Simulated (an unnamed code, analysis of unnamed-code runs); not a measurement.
# A hop of H in SrAl2S4 (Cccm), charge +1, part 2 of 4

Aim: the barrier of one jump in SrAl2S4 (Cccm) at charge +1: H turning about S. The model is a cell of 56 host atoms with 1 H put in; H is the atom that moves.

unnamed code; plane-wave PAW DFT, PBEsol; nudged elastic band between two relaxed defect structures at fixed charge in a uniform background.

So far: The structure; Relaxation of the start point, charge +1.

## Step 3: Relaxation of the end point, charge +1

Level of this step: plane-wave PAW DFT, PBEsol; relaxation of all atoms of a defect supercell at fixed charge in a uniform background (unnamed code).

The end point is relaxed in the same cell and settings, so that the two energies compare. Atoms more than 3.2 Å from the middle of the hop start where the first relaxation left them, the nearer ones on or close to their ideal places, with small random displacements.

Contents of qp1.end/input.yaml:

```yaml
crystal:
  lattice:
    - [0.0, 10.36681709, 10.41477452]
    - [5.91708563, 0.0, 10.41477452]
    - [5.91708563, 10.36681709, 0.0]
  atoms:
    - { symbol: Sr, position: [0.37455858, 0.87645441, 0.12541159] }
    - { symbol: Sr, position: [0.37500784, 0.88121606, 0.62115706] }
[... 3 atom lines left out ...]
    - { symbol: Sr, position: [0.125, 0.625, 0.875] }
[... 1 atom line left out ...]
    - { symbol: Sr, position: [0.63717133, 0.10881297, 0.86858971] }
[... 3 atom lines left out ...]
    - { symbol: Al, position: [0.61860939, 0.38139061, 0.61981368] }
[... 1 atom line left out ...]
    - { symbol: Al, position: [0.38139061, 0.61860939, 0.88018632] }
[... 10 atom lines left out ...]
    - { symbol: S, position: [0.32560249, 0.67515317, 0.08788882] }
    - { symbol: S, position: [0.3244508, 0.67193651, 0.59376464] }
[... 3 atom lines left out ...]
    - { symbol: S, position: [0.17636385, 0.82363615, 0.90893283] }
[... 1 atom line left out ...]
    - { symbol: S, position: [0.67281755, 0.32442533, 0.90837892] }
[... 15 atom lines left out ...]
    - { symbol: S, position: [0.58256904, 0.58256904, 0.66743096] }
    - { symbol: S, position: [0.08256904, 0.58256904, 0.16743096] }
[... 4 atom lines left out ...]
    - { symbol: S, position: [0.41743096, 0.41743096, 0.83256904] }
[... 2 atom lines left out ...]
    - { symbol: H, position: [0.288214, 0.48183, 0.961786] }
total_charge: 1
basis:
  ecutwfc: 420
  xc_grid: 2
hamiltonian:
  xc: pbesol
kpoints:
  mp_grid: { grid: [1, 1, 1], shift: [0.25, 0.25, 0.25] }
scf:
  occupations: { method: fixed }
  max_iter: 100
output:
  forces: true
relax:
  f_tol: 0.02
  max_steps: 70
  random_displacement: { amplitude: 0.01, seed: 461 }
```

Run with:

```console
$ dft run input.yaml --threads 4 --pin off --max-ram 7536MiB --backend cpu --events-out ev --progress --plain --runs-dir out
```

Numbers of over 12 decimals in the logs are rounded to 6 here.

Output:

```text
[...]
Crystal: 57 atoms, lattice volume = 1277.713 Å³
Basis set: ecut = 420 eV, 24919 PW (Γ), exchange–correlation on 200×162×160 points (8 copies of the dense FFT grid, shifted against one another)
Bands: 217, of which v1, the nominal top of the filled ones, is band 160 counted from 1 (159 counted from 0)
Symmetry: 1 space group operations
k-points: 1
[...]
SCF iter   1: F=—  HF=-64749.485470 eV  |F-HF|=—  |Δ(HF+E_count)|=         —  Δρ=3.94e-3  dr2=4.37e-1  ethr=1.77e-3  ⟨swp⟩=9.0  Hψ=770  notcnv=0  defer=55
[...]
SCF iter   6: F=-64749.354914 eV  HF=-64749.354909 eV  |F-HF|=4.77e-6  |Δ(HF+E_count)|=   8.81e-6  Δρ=1.43e-5  dr2=5.37e-6  ethr=3.12e-9  ⟨swp⟩=5.0  Hψ=744  notcnv=0
SCF 1 converged in 6 iterations: F = -64749.354914 eV  dr2 = 5.37e-6
[...]
--- Relaxed structure (28 steps of the walk, 24 accepted, 0 SCFs on fresh bases) ---
  F+E_penalty+E_count = -64750.37799023 eV   max|allowed force component| = 1.314e-2 eV/Å
  atoms:
    - { symbol: Sr, position: [0.371669, 0.877056, 0.129588] }
    - { symbol: Sr, position: [0.373647, 0.879659, 0.622766] }
    [... 3 atoms left out ...]
    - { symbol: Sr, position: [0.092805, 0.651816, 0.894519] }
    [... 1 atom left out ...]
    - { symbol: Sr, position: [0.637016, 0.106763, 0.873381] }
    [... 3 atoms left out ...]
    - { symbol: Al, position: [0.636528, 0.378414, 0.609934] }
    [... 1 atom left out ...]
    - { symbol: Al, position: [0.377790, 0.636988, 0.879815] }
    [... 10 atoms left out ...]
    - { symbol: S, position: [0.322412, 0.678221, 0.091947] }
    [... 4 atoms left out ...]
    - { symbol: S, position: [0.171963, 0.828121, 0.911127] }
    [... 17 atoms left out ...]
    - { symbol: S, position: [0.583530, 0.585655, 0.667582] }
    - { symbol: S, position: [0.083647, 0.584054, 0.167597] }
    [... 4 atoms left out ...]
    - { symbol: S, position: [0.438206, 0.406299, 0.841375] }
    [... 2 atoms left out ...]
    - { symbol: H, position: [0.367619, 0.403055, 0.804985] }
[key lines of the parts left out:]
SCF converged after 6 iterations
Free energy (F): -64750.377990 eV
Fermi energy:    4.395845 eV
```

Run time: 3.2 min. Hardware: 4 threads of Arm Neoverse V2, shared host; peak memory 1.7 GiB; 12 min of CPU time.

The steps of the relaxation (22 of 28):

```
step  energy less that of the first step (eV)  largest force component (eV/Å)
   1                                   0.0000                          1.9031
   2                                  -0.5211                          0.8146
   4                                  -0.5781                          0.6143
   5                                  -0.6886                          0.1160
   6                                  -0.6916                          0.0933
   7                                  -0.6940                          0.0424
   9                                  -0.6954                          0.0403
  10                                  -0.6946                          0.2188
  11                                  -0.6979                          0.0997
  13                                  -0.7006                          0.2817
  14                                  -0.7293                          0.3207
  15                                  -0.7644                          0.5804
  16                                  -0.8205                          0.1996
  18                                  -0.9367                          0.3519
  19                                  -0.9879                          0.2265
  20                                  -1.0105                          0.1659
  22                                  -1.0105                          0.1661
  23                                  -1.0103                          0.1432
  24                                  -1.0195                          0.0764
  25                                  -1.0212                          0.0588
  27                                  -1.0227                          0.0130
  28                                  -1.0231                          0.0131
```

Relaxation steps 4, 10, 21, 23 were tried and not accepted.

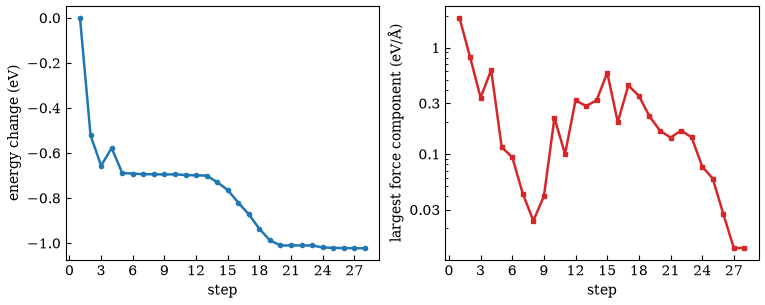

Energy and largest force along the relaxation.

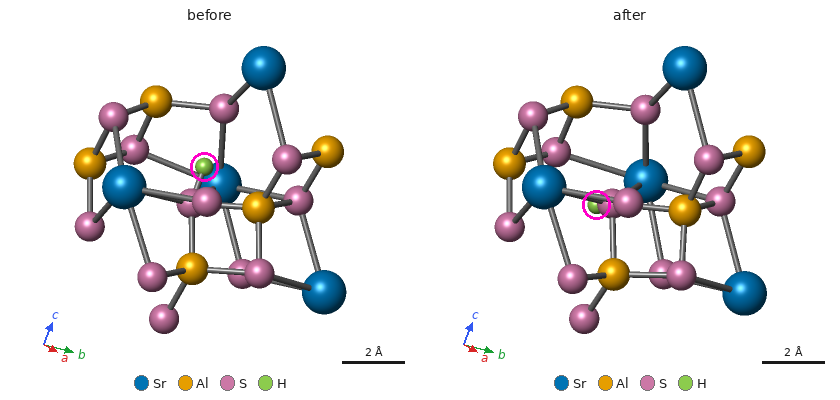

Before and after: the atoms that start within 5 Å of the centre. H57, which moves most, is ringed if it is among them.

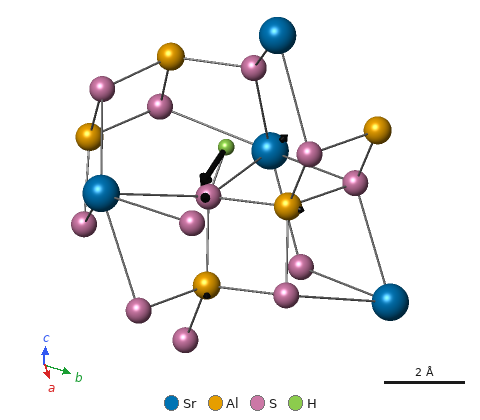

Displacements in the relaxation from the typed sites near the centre, scaled; the longest in the cell stands for 1.61 Å.

The atoms that moved most (Å, from the sites as typed, ahead of the random displacement):

```
atom      dx      dy      dz  length
 H57  -1.393  -0.801   0.007   1.607
 S54  -0.013   0.308   0.101   0.324
 Sr6   0.275  -0.131  -0.055   0.309
Al12  -0.076   0.084   0.156   0.193
Al14   0.107  -0.040   0.154   0.192
 S38   0.003   0.028   0.080   0.085
 S31   0.042   0.010  -0.053   0.068
 S33   0.022   0.024  -0.048   0.058
```

Neighbours of H57 at the end:

```
atom  distance (Å)
 S54         1.370
 Sr6         2.787
 S38         2.858
Al12         2.958
 S52         3.015
Al18         3.155
Al14         3.252
Al21         3.441
 S49         3.487
```

Numbers from this step:

- free energy: -64750.3780 eV
- r.m.s. move of the farther half of the atoms: 0.03379 Å
- largest move from the ideal geometry of this structure, a common shift of the far atoms taken out: 1.628 Å

The relaxation gained 1.023 eV and ended with a largest force component of 0.013 eV/Å. The end lies 0.029 eV above the start.

(Part 2 of 4 ends here.)

[Logs are printed without paths, hosts, clocks, repeated set-up lines and the standing remarks that a program may print on its own settings, such as how far it seeks lower states.]

[Hosts, paths, dates, database ids (printed as entryN), source tags and the programs' standing remarks are cut or masked in the printed files.]
